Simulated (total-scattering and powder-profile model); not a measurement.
# Preferred orientation in the powder pattern of BaZn₂Sb₂

BaZn₂Sb₂, orthorhombic, space group Pnma (No. 62); a = 10.642 Å, b = 4.523 Å and c = 11.653 Å (computed by DFT). The lines were simulated for Cu Kα₁ and Kα₂ radiation, once for crystallites that point in all directions alike and once for a sample with a preferred orientation. Lines that stand closer than their width are drawn as one, and each pattern is scaled to its own strongest.

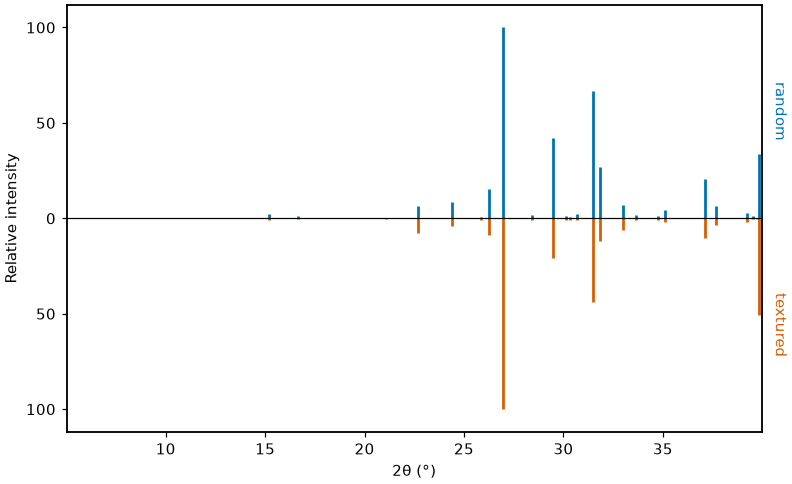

(113) at 31.5° changes most, from 67 % to 44 % of the strongest peak. The texture follows the March–Dollase function with parameter 0.7, under 1: crystallites lie mostly with (110) planes parallel to the sample's surface, as plates do, and reflections of planes near to them gain. All lines stay in place. Only the intensities mislead, for instance when they are used to find atomic positions or phase fractions. The run says nothing on whether this crystal structure is the stable one.
